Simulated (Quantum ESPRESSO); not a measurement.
# The crystal structure of VS₂

VS₂ (space group P3̄m1, No. 164), a = 3.144 Å and c = 5.718 Å. Cell and atoms were relaxed with vdW-DF in Quantum ESPRESSO.

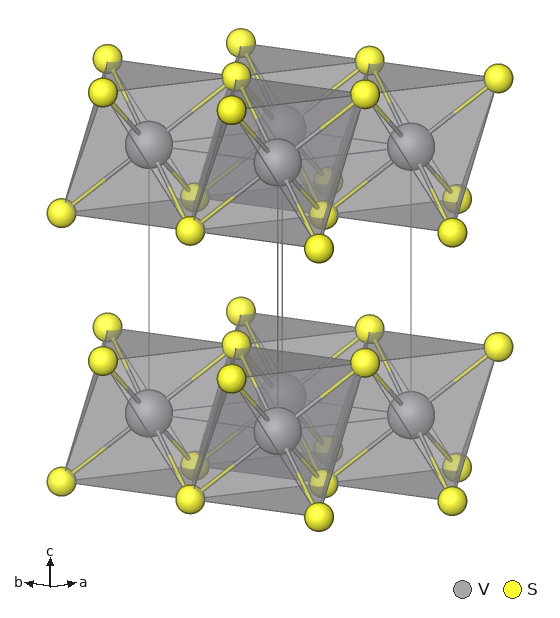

The V atoms sit inside the shaded polyhedra. The frame is the conventional cell. Atoms beyond the cell are drawn where they complete the neighbours of those inside.

Around each V lie six S, at the corners of an octahedron, 2.33 Å away. The VS₆ octahedra share edges with one another. Each S is bound to three V. The bonds drawn link the atoms into layers; none run from one layer to the next.

With 1 formula unit in a cell of 48.9 Å³ the density is 3.90 g/cm³.

Cost of the run (Quantum ESPRESSO's pw.x, cell relaxation, vdW-DF-cx, spin-polarised, VS2, 3 atoms, k-mesh 12×12×6, cutoff 612.3 eV): 5.3 min of wall time on 8 MPI ranks of Arm Neoverse V1, shared host.

[This study's Quantum ESPRESSO runs used version 7.5.]
